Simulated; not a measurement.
# Atomic motion in the optical modes of Mg

Mg (space group R3̄m, No. 166). Drawn are three of the zone-centre modes. The arrows give direction and relative size of each atom's displacement. Modes computed with PBEsol by linear response (a plane-wave cutoff of 420 eV and 18 × 18 × 18 k-points), at the computed lattice constants.

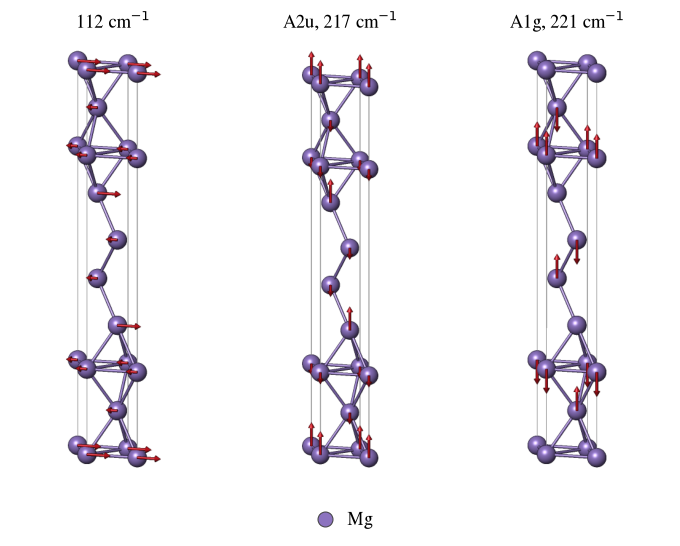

The mode at 112 cm⁻¹ is twofold, so the motion can also point elsewhere. The A2u mode at 217 cm⁻¹. The A1g mode at 221 cm⁻¹.

Mg normally takes another structure (P6₃/mmc).

The underlying crystal structure is not the ambient form of Mg, or its cell was measured under non-ambient conditions.

The run (DFPT phonons, PBEsol, Mg, 3 atoms, k-mesh 18×18×18, cutoff 420 eV) took 9 min on 8 threads of Arm Neoverse N1, shared host.
